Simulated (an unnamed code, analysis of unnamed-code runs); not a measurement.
# V_C (+2) in a 54-atom cell of SiC (F-43m), part 2 of 2

Aim: the structure, spin and electronic states of V_C in SiC (F-43m) with charge +2. The model is a cell of 54 host atoms with 1 C taken out.

unnamed code; plane-wave PAW DFT, PBE; relaxation and single points of a defect supercell at fixed charge in a uniform background.

So far: The starting structure; Relaxation, PBE.

### Step 2. Relaxation, PBE (continued)

Level of this step: plane-wave PAW DFT, PBE; relaxation of all atoms of a defect supercell at fixed charge in a uniform background; PAW set soft_1 (unnamed code).

Relaxation path:

```
step  energy less that of the first step (eV)  largest force component (eV/Å)
   1                                   0.0000                          2.2395
   2                                  -1.2316                          0.9835
   3                                  -1.6478                          0.2194
   4                                  -1.2628                          1.2925
   5                                  -1.6734                          0.0813
   6                                  -1.6772                          0.0412
   7                                  -1.6779                          0.0109
   8                                  -1.6780                          0.0036
   9                                  -1.6780                          0.0013
```

Relaxation step 4 was tried and not accepted.

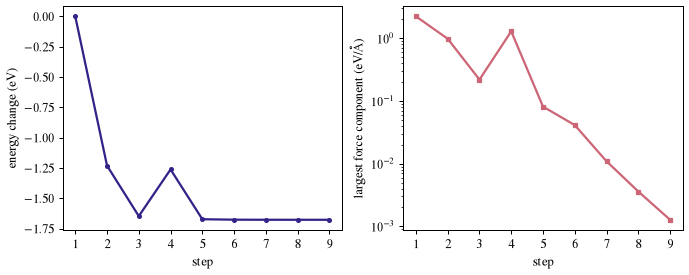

Energy and largest force along the relaxation.

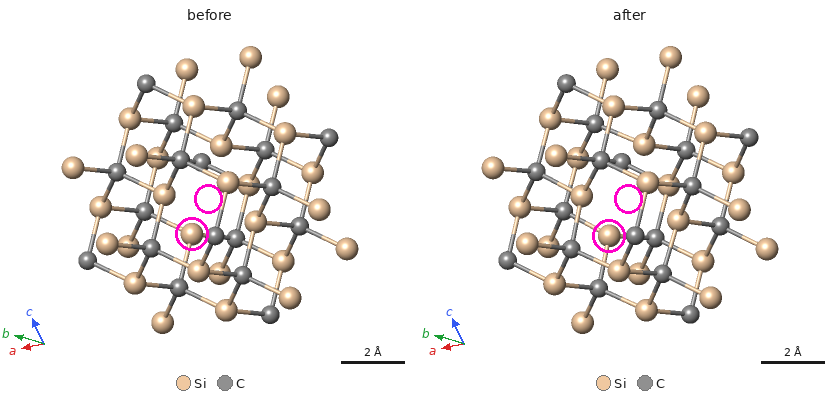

Before and after: the atoms that start within 5 Å of the centre. Si44, which moves most, is ringed if it is among them. A ring with no atom in it marks the empty centre.

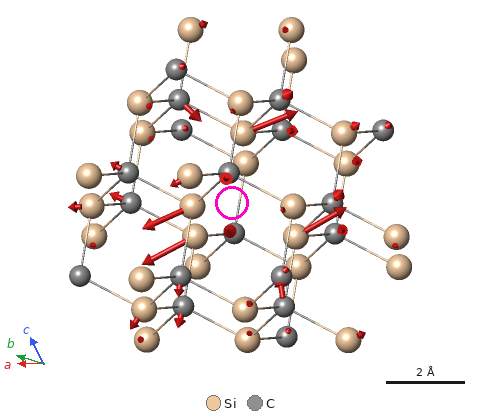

Displacements in the relaxation from the typed sites near the centre, exaggerated, the mean shift taken out; the longest in the cell stands for 0.10 Å. A ring marks the centre wherever it is empty.

The atoms that moved most (Å, from the sites as typed, ahead of the random displacement, the mean shift of all atoms taken out):

| atom | dx | dy | dz | length |
| --- | --- | --- | --- | --- |
| Si44 | -0.012 | 0.012 | 0.103 | 0.104 |
| Si27 | 0.006 | 0.004 | -0.101 | 0.101 |
| Si28 | -0.004 | -0.006 | -0.101 | 0.101 |
| Si32 | 0.007 | -0.007 | 0.095 | 0.095 |
| C26 | 0.036 | 0.031 | -0.015 | 0.050 |
| C29 | -0.031 | -0.036 | -0.015 | 0.050 |
| C39 | 0.027 | -0.027 | 0.011 | 0.040 |
| C16 | -0.027 | 0.027 | 0.009 | 0.039 |

The largest force component ends at 0.0013 eV/Å, within the tolerance of 0.01 eV/Å. The energy fell by 1.68 eV, counted from the randomly displaced start.

Neighbours of the ideal centre at the end:

```
atom  distance (Å)
Si27         1.949
Si28         1.952
Si32         1.960
Si44         1.972
 C26         3.047
 C29         3.051
 C16         3.058
 C39         3.059
 C31         3.115
 C33         3.117
 C22         3.119
```

### Step 3. Levels and charges at this geometry

The relaxed structure is kept and the sampling changed to a 2×2×2 shifted mesh. This run also reports how far each state near the gap is spread, and the spin density at the nuclei.

The sampling is now a 2×2×2 shifted mesh.

File qp2_M2.point/input.yaml:

```yaml
crystal:
  checkpoint: "../qp2_M2.relax_smeared.run"
  host: checkpoint
total_charge: 2
basis:
  ecutwfc: 420
  xc_grid: 2
hamiltonian:
  xc: pbe
  pseudopotentials: { kind: paw, paw: { folder: soft_1 } }
kpoints:
  mp_grid: { grid: [2, 2, 2], shift: [0.5, 0.5, 0.5] }
magnetization:
  spin_polarized: true
  initial_magnetization: 2
  spin_locking: { lock_magnetization: hard }
scf:
  occupations: { method: fermi_dirac, width: 0.01 }
  max_iter: 100
output:
  forces: true
  eigenvalues: true
  charged_corrections:
    epsilon: 7.06
    static_epsilon: 10.43
    defect_position: [0.416667, 0.416667, 0.416667]
  eigenstates: { localisation: true }
  populations: true
  efg: {}
  band_densities: [{ bands: [v1, v1] }, { bands: [c1, c1] }]
  write_density: true
  write_potential: true
  volumetric_format: npy
checkpoint:
  read: "../qp2_M2.relax_smeared.run"
  write: "../qp2_M2.point.run"
  compress: false
  write_wavefunctions: false
  write_every: 100000
```

Command:

```bash
$ dft run input.yaml --threads 4 --pin off --max-ram 7536MiB --backend cpu --events-out ev --progress --plain --runs-dir out
```

Numbers of over 12 decimals in the logs are rounded to 6 here.

Log:

```text
[...]
Warning: the atoms were moved onto the symmetric positions of the space group found under crystal.symmetry.tolerance 1.0e-5 (fractional; [...]
Warning: crystal.symmetry: narrowed to the stabiliser of the k-point mesh — unitary ops 2 → 1; [...]
Warning: checkpoint.read: the run can stay near the saved state's solution: 34 site(s) moved relative to the saved geometry (max |Δs| = 4.895e-6 fractional); [...]
crystal.checkpoint: the structure is that of <dir>, a `relax` run, at its step 9: its result, under pbe at a charge of 2 e; 53 atoms read, 0 with a starting moment; crystal.structure_sha256 for this input is
[...]
Crystal: 53 atoms, lattice volume = 566.950 Å³
Basis set: ecut = 420 eV, 11017 PW (Γ), exchange–correlation on 128×128×128 points (8 copies of the dense FFT grid, shifted against one another)
Bands: 159, of which v1, the nominal top of the filled ones, is band 105 counted from 1 (104 counted from 0)
Symmetry: 1 space group operations
k-points: 4 of 8 (time reversal used)
[...]
Starting moments: Σ|m| = 2 μB on 53 of 53 sites; this step starts from the density that it was given
[...]
iter 1 solved again at ethr=3.80e-4 eV; its pass at ethr=3.10e-3 eV (dr2=7.98e-1 eV) is discarded
[...]
SCF iter  10: F=-23717.643120 eV  HF=-23717.643120 eV  |F-HF|=2.26e-10  |Δ(HF+E_count)|=   2.09e-9  Δρ=1.72e-7 (↑1.72e-7 ↓1.58e-7)  dr2=5.62e-10  dr2_m=5.32e-11  M=2.000 μB ∫|m|=2.041 μB  ethr=1.97e-12  ⟨swp⟩=7.5  Hψ=5928  notcnv=0
SCF 1 converged in 10 iterations: F = -23717.643120 eV  dr2 = 5.62e-10
[...]
SCF converged after 10 iterations
Stability checked in part: among states of this total moment the steps that led to this state did not find it unstable. No probe was made; neither looks for a lower state of another moment (fixed_total_moment; see scf.lower_state_search)
Magnetization: 2.0000 μB (106.0000 up, 104.0000 down)
Absolute magnetization: 2.0434 μB (∫|ρ↑−ρ↓|, with the PAW one-centre terms)
[...]
Per-site moments (μB) at R_I (Å): [(0.00315765, 0.779563), (0.022633, 0.777927), (0.00536152, 0.777927), [... 50 left out ...]
Free energy (F): -23717.643120 eV
[...]
Internal energy: -23717.640901 eV  (E = F + TS)
E sigma→0 (E₀):  -23717.642010 eV
Entropy (-TS):   -0.002219 eV (-0.042 meV/atom)
Fermi energy:    9.821730 (↑ 10.877358, ↓ 8.798219) eV
[...]
--- Forces (eV/Å), atoms counted from 1 ---
  atom   1  Si     0.18210556    -0.08246896    -0.07229264
  atom   2  C     -0.08511180    -0.01659588     0.00670572
  [... 13 atoms left out ...]
  atom  16  C      0.02152985    -0.12624153     0.08200250
  [... 9 atoms left out ...]
  atom  26  C     -0.14492710     0.05539470    -0.07417669
  atom  27  Si    -0.10492626    -0.11033901     0.32960343
  atom  28  Si     0.09265207     0.07810498     0.45082877
  atom  29  C     -0.08047791     0.10436625    -0.05781434
  [... 1 atom left out ...]
  atom  31  C     -0.13958715     0.18560103     0.02352267
  atom  32  Si     0.11077472    -0.00381404    -0.37094882
  atom  33  C     -0.27728768     0.06063125     0.07420932
  [... 5 atoms left out ...]
  atom  39  C     -0.12670273     0.02212554     0.11871347
  [... 4 atoms left out ...]
  atom  44  Si    -0.02406864     0.07968898    -0.38997738
  [... 9 atoms left out ...]
  max |Σ_I F_I| component: 3.74e-6 eV/Å
--- PAW observables at the nuclei: V_zz in 10²¹ V/m², potentials from the cell's mean, atoms counted from 1 ---
  [... 30 lines on atoms farther from the defect left out ...]
  atom  16  C  V_zz =    +0.915630   η = 0.4915   by run symmetry: allowed
            electrostatic potential = -417.910137 V   contact ρ = 868.051484 e/Å³   contact ρ_s (e/Å³): all electrons +0.082095, valence +0.093763
  [... 18 lines on atoms farther from the defect left out ...]
  atom  26  C  V_zz =    +0.875321   η = 0.1424   by run symmetry: allowed
[...]
atom  27  Si V_zz =    +5.435360   η = 0.3105   by run symmetry: allowed
[...]
atom  28  Si V_zz =    +5.663904   η = 0.2968   by run symmetry: allowed
[...]
atom  29  C  V_zz =    +0.863022   η = 0.1520   by run symmetry: allowed
[...]
atom  31  C  V_zz =    +0.525195   η = 0.8328   by run symmetry: allowed
[...]
atom  32  Si V_zz =    +5.415769   η = 0.2958   by run symmetry: allowed
[...]
atom  33  C  V_zz =    +0.382086   η = 0.2583   by run symmetry: allowed
[...]
atom  39  C  V_zz =    +0.921482   η = 0.4932   by run symmetry: allowed
[...]
atom  44  Si V_zz =    +5.524631   η = 0.2527   by run symmetry: allowed
[...]
--- Charged-cell corrections in eV (Makov–Payne, q = +2.000 e, ε = 7.060 of the electrons, 10.430 with the ions) ---
[...]
E_corr1          = +1.423536  (monopole, q²α_M/2εL)
  F Makov-Payne    = n/a  (the rows are of the electrons' constant alone; dft place-levels tells what screens the charge)
[...]
--- Band table (eV; the first three rows and the last of 8) ---
[...]
[... further k-points left out ...]
--- Löwdin populations: 53 sites ---
  site symbol       q [e]    m [muB]
     0     Si      2.9778    -0.0020
     1      C      4.8913     0.0374
  [... 13 atoms left out ...]
    15      C      4.8620     0.0251
  [... 9 atoms left out ...]
    25      C      4.8523     0.0421
    26     Si      3.1948     0.1287
    27     Si      3.1947     0.1571
    28      C      4.8532     0.0465
  [... 1 atom left out ...]
    30      C      4.8709     0.0394
    31     Si      3.2022     0.1927
    32      C      4.8712     0.0578
  [... 5 atoms left out ...]
    38      C      4.8619     0.0254
  [... 4 atoms left out ...]
    43     Si      3.1985     0.1970
  [... 9 atoms left out ...]
  spilling = 0.009399 (of n_electrons = 210.000000)
--- Band densities, each state counted as filled ---
  window                                       electrons  max residual (eV)  cut levels
  bands: [v1, v1]                    1.000000 + 1.000000             1.0e-4           0
  bands: [c1, c1]                    1.000000 + 1.000000             3.5e-4           0
```

It took 65 s on 4 threads of Arm Neoverse V2, shared host; peak memory 2.1 GiB.

Under PBE at a 2×2×2 shifted mesh the largest force component on this structure is 0.45 eV/Å, so it isn't at rest in these settings.

States next to the filling edge at the first k-point, on the run's own zero (eigenstates.tsv). The participation number counts the atoms that a state is spread over, of 53; bands count from 0.

```csv
spin,band,energy (eV),occupation,participation,largest share on,share
down,97,8.209,1.00,28.4,C47,0.08
down,98,8.254,1.00,30.5,C35,0.08
down,99,8.326,1.00,36.5,C39,0.05
down,100,8.349,1.00,37.1,C53,0.05
down,101,8.434,1.00,36.4,C41,0.05
down,102,8.502,1.00,36.7,C18,0.05
down,103,8.887,0.00,33.8,C37,0.05
down,104,8.989,0.00,32.2,C14,0.05
down,105,11.192,0.00,10.7,Si27,0.24
down,106,11.531,0.00,23.6,Si28,0.15
down,107,11.640,0.00,39.3,Si32,0.07
up,100,8.315,1.00,35.5,C53,0.05
up,101,8.373,1.00,36.2,C41,0.05
up,102,8.425,1.00,36.7,C18,0.04
up,103,8.820,1.00,33.6,C37,0.05
up,104,8.898,1.00,32.2,C14,0.05
up,105,10.845,0.96,10.9,Si27,0.23
up,106,11.374,0.00,13.7,Si28,0.21
up,107,11.529,0.00,22.1,Si32,0.12
up,108,11.709,0.00,41.9,Si28,0.07
up,109,11.783,0.00,46.0,Si27,0.06
up,110,11.867,0.00,27.0,Si32,0.10
```

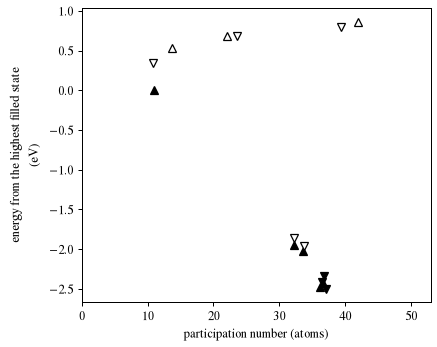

States next to the filling edge at the first k-point: energy against spread. Filled marks are occupied, open marks empty; triangles up and down are the spins.

Under PBE at the first k-point of a 2×2×2 shifted mesh, the highest filled state is spin up, spread over 11 of 53 atoms, and the lowest empty one, 1.96 eV below it, is spin down, spread over 34 of 53 atoms.

Valence electrons by atom (Löwdin), nearest atoms first, with the excess over far atoms of the same element, which can also hold differences between inequivalent host sites (the log counts sites from 0):

```
atom  distance from the centre (Å)  electrons  excess
Si27                          1.95      3.195   0.218
Si28                          1.95      3.195   0.218
Si32                          1.96      3.202   0.225
Si44                          1.97      3.198   0.221
 C26                          3.05      4.852  -0.033
 C29                          3.05      4.853  -0.032
 C16                          3.06      4.862  -0.023
 C39                          3.06      4.862  -0.023
```

The largest moments in the atoms' spheres: Si44 0.04, Si32 0.04, C33 0.04, C18 0.04, C37 0.04, C14 0.04 μB.

Isotropic hyperfine couplings from the contact spin densities (Fermi contact term with core polarisation, no dipolar part), the largest:

```
atom  isotope  distance from the centre (Å)  contact spin density (e/Å³)  A (MHz)
Si44     29Si                          1.97                         1.22    -80.6
Si32     29Si                          1.96                         1.22    -80.1
Si28     29Si                          1.95                         1.04    -68.3
Si27     29Si                          1.95                        0.869    -57.2
 Si7     29Si                          4.77                        0.280    -18.4
Si19     29Si                          4.77                        0.277    -18.2
 Si3     29Si                          4.77                        0.240    -15.8
 Si9     29Si                          4.77                        0.188    -12.4
Si21     29Si                          4.77                        0.188    -12.4
 C24      13C                          3.12                        0.148     12.4
```

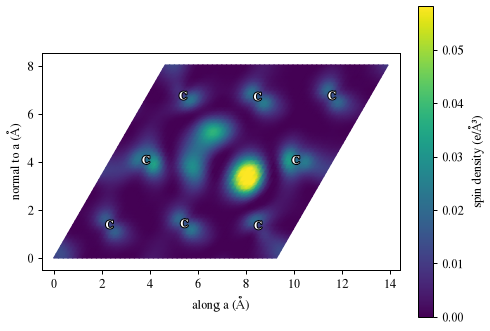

Spin density in the ac plane at fractional y = 0.417, through the centre, with atoms of C within 0.45 Å of it.

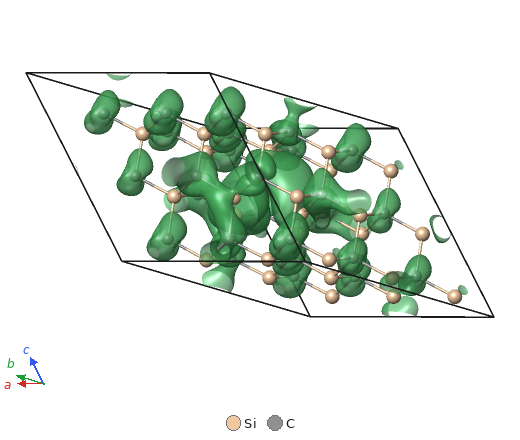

Surface of spin density = 0.006 e/Å³, which holds about 70 % of the integral of its size.

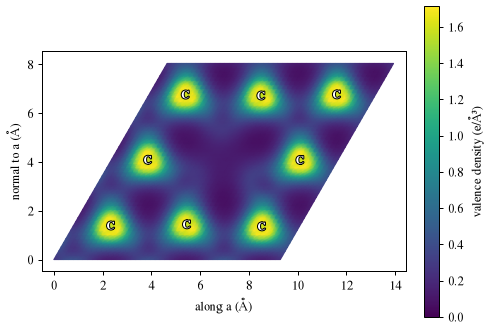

Valence density in the ac plane at fractional y = 0.417, through the centre, with atoms of C within 0.45 Å of it. It is the smooth field of the valence electrons, not physical close to the nuclei.

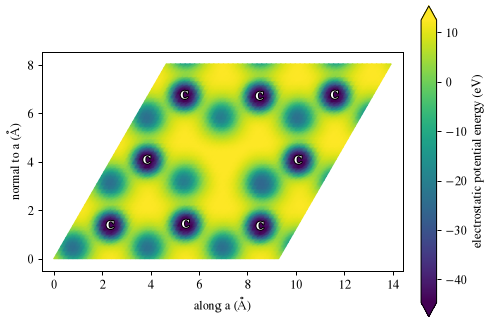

Electrostatic potential energy in the ac plane at fractional y = 0.417, through the centre, with atoms of C within 0.45 Å of it. With pseudopotentials it is smooth inside the atoms' cores, unlike the true potential.

From the caveats of place-levels on the PBE run of this state at a 2×2×2 shifted mesh, each cut to its opening words:

- charge +2 (2 μB): how wide its charge is, is not read beside other atoms or cores, and a band state would take no correction
- charge +2 (2 μB): the host's ions (past the first shell or, of a walk that freed a part, those that it held) aren't shown at rest: they stand up to 0.050 Å off their sites, 0.18 [...]
- charge +2 (2 μB): its sublattices stand up to 0.0060 Å off the host's, which by the two runs' forces adds about +0.02 eV to its energy against the host's, and moves the band [...]
- charge +2 (2 μB): its moments are held at its close (magnetization.spin_locking), by a field of 1.040 eV a Bohr magneton, and its energy and levels are of the state that this [...]

### Step 4. Results

```json
{
 "charge": "+2",
 "total moment": "2.00 μB, locked in the input",
 "energy over the lowest state of this charge, uncorrected": "1.88 eV",
 "energy gained in the first finished relaxation of this state as set up": "1.68 eV, from the randomly displaced start",
 "largest displacement from the ideal sites": "0.10 Å",
 "atoms nearest to the centre": "Si 1.95, Si 1.95, Si 1.96, Si 1.97, C 3.05, C 3.05, C 3.06, C 3.06 Å",
 "highest filled state at the first k-point": "spin up, spread over 11 of 53 atoms",
 "lowest empty state at the first k-point": "1.96 eV below it, spin down, spread over 34 of 53 atoms"
}
```

**Reading.** At charge +2 the cell relaxes by 1.68 eV from its start (a figure that depends in part on that start) in its first finished relaxation; after the last one (PBE) atoms stand up to 0.10 Å from the ideal sites; at the first k-point the highest filled state is spread over 11 of 53 atoms and the lowest empty one lies 1.96 eV below it. place-levels (PBE) holds charge +2 at 0 μB (lowest) and 2 μB (1.76 eV over the lowest), and puts (+2/+1) at 1.04 eV above the valence top, with a gap of 1.37 eV. Another run of this charge, with another spin or start, lies 1.88 eV lower under PBE at a 2×2×2 shifted mesh, so this is not the ground state. The energy fell by 1.678 eV from the randomly displaced start; against the sites as typed, Si44 ends farthest off, by 0.10 Å, once the mean shift is taken out. Under PBE the spin or a carrier reads as spread out; as far as it is, those hyperfine couplings shrink as the cell grows and aren't those of a centre alone. Keep in mind: PBE makes the gap too small and tends to spread out bound carriers; force components of up to 0.45 eV/Å remain in a run at the final settings.

[Logs are printed without paths, hosts, clocks, repeated set-up lines and the standing remarks that a program may print on its own settings, such as how far it seeks lower states.]

[Hosts, paths, dates, database ids (printed as entryN), source tags and the programs' standing remarks are cut or masked in the printed files.]

[A defect's name tells the site on which it was built; relaxed atoms can leave that site.]

[For some hosts the program warned that the k-mesh of the response run may be too coarse for force constants and the static dielectric constant; such warnings are not shown here.]
